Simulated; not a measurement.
**InH3 (triplet): correlated methods under varied settings at scale of all distances = 1.119**

What do other methods and options give for InH3 (triplet) at this geometry, and how long do they take?

The runs use an electronic-structure code, Gaussian basis; the settings change from run to run.

12 further runs of the same task are left out: 4 for a known fault of the program, 6 that didn't finish, 2 set aside as unsound or not needed.

### 1 The geometry

The geometry derives from a PBE0/def2-TZVP stationary point (not a proven minimum). All distances are scaled together. No spin-orbit coupling is included. Elements past krypton take def2 core potentials.

4 atoms, charge 0, spin multiplicity 3.

Atoms are counted from 1 here; the program's logs count them from 0.

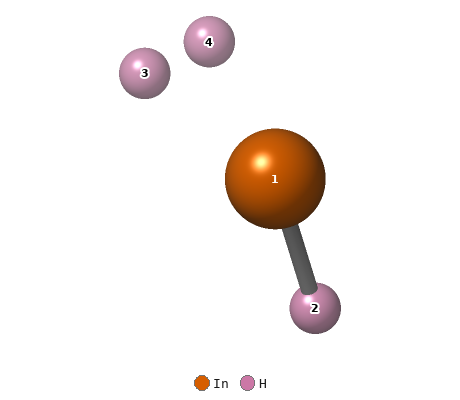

The structure; indium orange, hydrogen pink; atoms are numbered from 1 in the order of the file.

As a file:

```xyz
4
charge 0, multiplicity 3
In    0.0000    0.0191   -0.0430
H     0.0000   -1.9317   -0.3096
H     0.4303   -0.1198    2.6059
H    -0.4303   -0.1198    2.6059
```

### 2 CCSD(T)/def2-SVP

in.yaml

```yaml
crystal:
  periodic: [false, false, false]
  atoms:
    - {symbol: In, position_ang: [0.000000, 0.019061, -0.043034]}
    - {symbol: H, position_ang: [0.000000, -1.931748, -0.309551]}
    - {symbol: H, position_ang: [0.430306, -0.119778, 2.605867]}
    - {symbol: H, position_ang: [-0.430306, -0.119778, 2.605867]}
basis:
  gaussian: {orbitals: def2-SVP}
magnetization: {spin_polarized: false, initial_magnetization: 2}
hamiltonian: {xc: {name: PBE0}}
correlation: {method: ccsd_t, electrons: outside_noble_gas}
scf: {lower_state_search: light}
```

Run with:

```
dft run in.yaml --threads 1 --pin off --events-out ev --progress --plain --max-ram 2393MiB
```

The program printed:

```text
Functional definition: PBE0
  name "PBE0"
  cite "Adamo & Barone, J. Chem. Phys. 110, 6158 (1999) doi:10.1063/1.478522"
  cite "Perdew, Burke & Ernzerhof, Phys. Rev. Lett. 77, 3865 (1996) doi:10.1103/PhysRevLett.77.3865"
  parent pbe
  parameter a = 0.25
  parameter kappa = 0.804
  parameter beta = 0.06672455060314922
  exchange = (1 - a)*pbe_x(kappa = kappa, mu = beta*pi^2/3) + a*exact_x
  correlation = pbe_c(beta = beta)
494 factors; integrals over basis functions are off by at most 6.0e-4 eV
mean field evaluation 1: about -5218.4947 eV, gradient 6.7e0 eV
mean field evaluation 2: about -5218.5310 eV, gradient 6.6e0 eV
mean field evaluation 4: about -5218.8650 eV, gradient 1.0e0 eV
mean field evaluation 8: about -5218.8739 eV, gradient 2.4e-1 eV
mean field evaluation 16: about -5218.8744 eV, gradient 4.1e-4 eV
mean field evaluation 32: about -5218.8741 eV, gradient 1.7e-1 eV
mean field -5218.87444974 eV, -191.7900985478 hartree, gradient 3.2e-6 eV, S^2 2.000000; 2 other end points of the search recorded, 0 dependent functions left out
mean field evaluation 64: about -5192.1835 eV, gradient 6.1e-1 eV
9 core orbitals not correlated: weight in the atoms' cores, before any rotation towards them, 0.998 or more for the frozen orbitals, at most 0.002 for the correlated occupied ones
reference -5192.41379687 eV, -190.8176874905 hartree; 4, 2 occupied and 28, 30 virtual orbitals, 494 factors
second order -1.83946235 eV of doubles, -0.22933653 eV of singles
cycle   1  -2.48652350 eV  change   -4.2e-1 eV  update   5.9e-2
cycle   2  -2.66661449 eV  change   -1.8e-1 eV  update   2.3e-2
cycle   3  -2.67785369 eV  change   -1.1e-2 eV  update   7.0e-3
cycle   4  -2.68055951 eV  change   -2.7e-3 eV  update   3.0e-3
cycle   5  -2.67965106 eV  change    9.1e-4 eV  update   1.4e-3
cycle   6  -2.67942704 eV  change    2.2e-4 eV  update   5.9e-4
cycle   7  -2.67971171 eV  change   -2.8e-4 eV  update   2.5e-4
cycle   8  -2.67967576 eV  change    3.6e-5 eV  update   8.2e-5
cycle   9  -2.67964158 eV  change    3.4e-5 eV  update   2.1e-5
cycle  10  -2.67965128 eV  change   -9.7e-6 eV  update   8.5e-6
cycle  11  -2.67965034 eV  change    9.4e-7 eV  update   3.2e-6
perturbative correction -0.03594741 eV, -0.0013210429 hartree
Total energy: -5195.12939462 eV, -190.9174838670 hartree
```

Run time: 2.2 s. Hardware: 1 thread of Arm Neoverse V2, shared host.

From the report: correlation -2.7156 eV; T1 0.039; largest double amplitude 0.09. The orbitals are Kohn-Sham ones, so correlation energy and T1 don't compare with those on Hartree-Fock orbitals.

### 3 CASCI(4,3)/def2-SVP

Changes to in.yaml since step 2:

```diff
@@ -10,4 +10,2 @@
 magnetization: {spin_polarized: false, initial_magnetization: 2}
-hamiltonian: {xc: {name: PBE0}}
-correlation: {method: ccsd_t, electrons: outside_noble_gas}
-scf: {lower_state_search: light}
+correlation: {active_space: {window: {electrons: 4, orbitals: 3}, fixed_orbitals: true}}
```

The command is unchanged.

The program printed:

```text
Functional definition: HF
  name "HF"
  cite "Fock, Z. Phys. 61, 126 (1930) doi:10.1007/BF01340294"
  parent pbe
  exchange = exact_x
  correlation = 0
494 factors; integrals over basis functions are off by at most 6.0e-4 eV
mean field evaluation 1: about -5192.0684 eV, gradient 6.3e0 eV
mean field evaluation 2: about -5192.0906 eV, gradient 6.3e0 eV
mean field evaluation 4: about -5192.6770 eV, gradient 1.1e0 eV
mean field evaluation 8: about -5192.7351 eV, gradient 5.2e-1 eV
mean field evaluation 16: about -5192.7588 eV, gradient 1.7e-6 eV
mean field evaluation 32: about -5192.3550 eV, gradient 1.1e0 eV
mean field -5192.75884917 eV, -190.8303679286 hartree, gradient 1.7e-6 eV, S^2 2.000000; 6 other end points of the search recorded, 0 dependent functions left out
reference -5192.75884917 eV, -190.8303679286 hartree; 13, 11 occupied and 28, 30 virtual orbitals, 494 factors
state -5192.75884917 eV, -190.8303679286 hartree
Total energy: -5192.75884917 eV, -190.8303679286 hartree
```

It took 0.48 s on 1 thread of Arm Neoverse V2, shared host.

From the report: 4 determinants; active occupations 2.00, 1.00, 1.00. With so small a space the active step adds no correlation: the energy is the mean field's.

### 4 NEVPT2(6,8)/def2-SVP

Changes to in.yaml since step 3:

```diff
@@ -10,2 +10,3 @@
 magnetization: {spin_polarized: false, initial_magnetization: 2}
-correlation: {active_space: {window: {electrons: 4, orbitals: 3}, fixed_orbitals: true}}
+hamiltonian: {pseudopotentials: {relativity: scalar}}
+correlation: {method: sc_nevpt2, electrons: outside_noble_gas, active_space: {window: {electrons: 6, orbitals: 8}, states: [{multiplicity: 3, weights: [1, 1, 1, 0.5]}, {multiplicity: 5, weights: [1]}], root: 1}}
```

The command is unchanged.

The program printed:

```text
Functional definition: HF
  name "HF"
  cite "Fock, Z. Phys. 61, 126 (1930) doi:10.1007/BF01340294"
  parent pbe
  exchange = exact_x
  correlation = 0
872 factors; integrals over basis functions are off by at most 1.7e-7 eV
mean field evaluation 1: about -5192.0677 eV, gradient 6.3e0 eV
mean field evaluation 2: about -5192.0908 eV, gradient 6.3e0 eV
mean field evaluation 4: about -5192.6769 eV, gradient 1.1e0 eV
mean field evaluation 8: about -5192.7352 eV, gradient 5.2e-1 eV
mean field evaluation 16: about -5192.7590 eV, gradient 2.5e-6 eV
mean field evaluation 32: about -5192.3558 eV, gradient 1.1e0 eV
mean field -5192.75903438 eV, -190.8303747351 hartree, gradient 2.5e-6 eV, S^2 2.000000; 6 other end points of the search recorded, 0 dependent functions left out
reference -5192.75903438 eV, -190.8303747351 hartree; 13, 11 occupied and 28, 30 virtual orbitals, 872 factors
state -5194.03382539 eV, -190.8772224407 hartree
state -5193.24568660 eV, -190.8482588744 hartree
state -5191.25795243 eV, -190.7752109909 hartree
state -5190.58283465 eV, -190.7504008699 hartree
state -5194.03382539 eV, -190.8772224407 hartree; corrected -5194.87717035 eV, -190.9082147961 hartree
state -5193.24568660 eV, -190.8482588744 hartree; corrected -5194.08565894 eV, -190.8791272885 hartree
state -5191.25795243 eV, -190.7752109909 hartree; corrected -5192.06563556 eV, -190.8048927982 hartree
state -5190.58283465 eV, -190.7504008699 hartree; corrected -5191.40466577 eV, -190.7806026064 hartree
state -5189.11611693 eV, -190.6964999879 hartree
state -5189.11611693 eV, -190.6964999879 hartree; corrected -5189.66529705 eV, -190.7166819852 hartree
Total energy: -5194.08565894 eV, -190.8791272885 hartree
Relativity: scalar
```

It took 12 s on 1 thread of Arm Neoverse V2, shared host.

From the report: 1,560 determinants; active occupations (of the averaged states) 1.97, 1.63, 1.06, 0.57, 0.46, 0.27, 0.03, 0.01.

### 5 BCCD(T) on UHF/def2-SVP

in.yaml

```yaml
crystal:
  periodic: [false, false, false]
  atoms:
    - {symbol: In, position_ang: [0.000000, 0.019061, -0.043034]}
    - {symbol: H, position_ang: [0.000000, -1.931748, -0.309551]}
    - {symbol: H, position_ang: [0.430306, -0.119778, 2.605867]}
    - {symbol: H, position_ang: [-0.430306, -0.119778, 2.605867]}
basis:
  gaussian: {orbitals: def2-SVP}
magnetization: {spin_polarized: true, initial_magnetization: 2}
correlation: {method: bccd_t, electrons: valence, diis_vectors: 2}
accuracy: high
scf: {lower_state_search: light}
output: {forces: true}
```

Same command.

The program printed:

```text
Functional definition: HF
  name "HF"
  cite "Fock, Z. Phys. 61, 126 (1930) doi:10.1007/BF01340294"
  parent pbe
  exchange = exact_x
  correlation = 0
957 factors; integrals over basis functions are off by at most 3.1e-9 eV
mean field evaluation 1: about -5192.0519 eV, gradient 6.1e0 eV
mean field evaluation 2: about -5192.0579 eV, gradient 6.1e0 eV
mean field evaluation 4: about -5192.9108 eV, gradient 1.0e0 eV
mean field evaluation 8: about -5192.9413 eV, gradient 6.9e-3 eV
mean field evaluation 16: about -5192.0522 eV, gradient 6.1e0 eV
mean field evaluation 32: about -5192.1109 eV, gradient 1.1e-8 eV
mean field evaluation 64: about -5192.1106 eV, gradient 1.0e-1 eV
mean field evaluation 96: about -5192.1109 eV, gradient 7.8e-3 eV
mean field evaluation 128: about -5192.9413 eV, gradient 1.7e-3 eV
mean field -5192.94125926 eV, -190.8370713757 hartree, gradient 2.6e-8 eV, S^2 2.047016; 7 other end points of the search recorded, 0 dependent functions left out
determinant -5192.94125926 eV, -190.8370713757 hartree, with singles and doubles -5195.96622375 eV, -190.9482367702 hartree
determinant -5192.11085623 eV, -190.8065546275 hartree, with singles and doubles -5195.18324358 eV, -190.9194627801 hartree
determinant -5190.12148207 eV, -190.7334464753 hartree, with singles and doubles -5193.13261712 eV, -190.8441036475 hartree
4 core orbitals not correlated: weight in the atoms' cores, before any rotation towards them, 1.000 or more for the frozen orbitals, at most 0.000 for the correlated occupied ones
reference -5192.94125926 eV, -190.8370713757 hartree; 9, 7 occupied and 28, 30 virtual orbitals, 957 factors
second order -2.32022916 eV of doubles, -0.00000000 eV of singles
cycle   1  -3.01903882 eV  change    5.9e-3 eV  update   5.2e-3
cycle   2  -3.01653565 eV  change    2.5e-3 eV  update   1.5e-3
cycle   3  -3.01597116 eV  change    5.6e-4 eV  update   7.9e-4
cycle   4  -3.01616347 eV  change   -1.9e-4 eV  update   3.8e-4
cycle   5  -3.01629649 eV  change   -1.3e-4 eV  update   2.2e-4
cycle   6  -3.01634299 eV  change   -4.7e-5 eV  update   9.7e-5
cycle   7  -3.01633475 eV  change    8.2e-6 eV  update   5.1e-5
cycle   8  -3.01632523 eV  change    9.5e-6 eV  update   2.3e-5
cycle   9  -3.01631064 eV  change    1.5e-5 eV  update   1.2e-5
cycle  10  -3.01630641 eV  change    4.2e-6 eV  update   5.9e-6
cycle  11  -3.01630255 eV  change    3.9e-6 eV  update   3.6e-6
cycle  12  -3.01630210 eV  change    4.5e-7 eV  update   2.1e-6
cycle  13  -3.01630184 eV  change    2.6e-7 eV  update   1.5e-6
cycle  14  -3.01630224 eV  change   -4.0e-7 eV  update   9.9e-7
cycle  15  -3.01630248 eV  change   -2.4e-7 eV  update   5.5e-7
cycle  16  -3.01630277 eV  change   -2.9e-7 eV  update   3.2e-7
cycle  17  -3.01630280 eV  change   -2.8e-8 eV  update   1.7e-7
cycle  18  -3.01630285 eV  change   -5.3e-8 eV  update   1.1e-7
cycle  19  -3.01630290 eV  change   -4.9e-8 eV  update   7.8e-8
cycle  20  -3.01630294 eV  change   -4.7e-8 eV  update   5.4e-8
cycle  21  -3.01630294 eV  change    3.8e-9 eV  update   4.1e-8
cycle  22  -3.01630292 eV  change    2.1e-8 eV  update   3.3e-8
cycle  23  -3.01630292 eV  change   -5.1e-9 eV  update   2.4e-8
cycle  24  -3.01630269 eV  change    2.4e-7 eV  update   8.7e-8
cycle  25  -3.01630258 eV  change    1.1e-7 eV  update   4.1e-8
cycle  26  -3.01630254 eV  change    3.8e-8 eV  update   1.8e-8
cycle  27  -3.01630254 eV  change    3.7e-9 eV  update   6.4e-9
cycle  28  -3.01630254 eV  change  -6.3e-10 eV  update   1.8e-9
perturbative correction -0.07869754 eV, -0.0028920814 hartree
the calculation of the forces begins
Total energy: -5196.03625934 eV, -190.9508105309 hartree
Atom 0 at     0.000000     0.019061    -0.043034 Å, force    -0.000000    -1.021613    -0.134348 eV/Å
Atom 1 at     0.000000    -1.931748    -0.309551 Å, force     0.000000     1.030486     0.154250 eV/Å
Atom 2 at     0.430306    -0.119778     2.605867 Å, force    -2.375501    -0.004437    -0.009951 eV/Å
Atom 3 at    -0.430306    -0.119778     2.605867 Å, force     2.375501    -0.004437    -0.009951 eV/Å
Dipole moment:    -0.000000     0.119669     0.104518 e Å
```

It took 15 s on 1 thread of Arm Neoverse V2, shared host; peak memory 0.31 GiB.

From the report: ⟨S²⟩ of the determinant 2.047 (pure triplet: 2.00); correlation -3.0950 eV; largest double amplitude 0.09.

### 6 All runs side by side

Where basis and cores are those of an earlier FCI/def2-SVP run (-5195.2489 eV), and the state is the same kind, the miss against it is given.

```csv
level,correlated,functions,energy (eV),from FCI (meV),time
CCSD(T)/def2-SVP (on PBE0 orbitals),outside noble gas,41,-5195.1294,119.5,2.2 s
"CASCI(4,3)/def2-SVP",,41,-5192.7588,2490.0,0.48 s
"NEVPT2(6,8)/def2-SVP (excited root 1 of an average, relativity set)",outside noble gas,41,-5194.0857,,12 s
BCCD(T) on UHF/def2-SVP,valence,41,-5196.0363,,15 s
```

### 7 What came out

| quantity | value |
| --- | --- |
| runs | 4 |
| quickest | CASCI(4,3)/def2-SVP, 0.48 s |
| slowest | BCCD(T) on UHF/def2-SVP, 15 s |

What this shows: Total energies in different bases, with other cores or another treatment of relativity can't be set against each other. BCCD(T) on UHF/def2-SVP took 30 times as long as CASCI(4,3)/def2-SVP; the jobs differ in more than the method. Hartree-Fock, CASSCF and CASCI lack dynamic correlation by design. Cores frozen from Kohn-Sham orbitals shift the total energy.
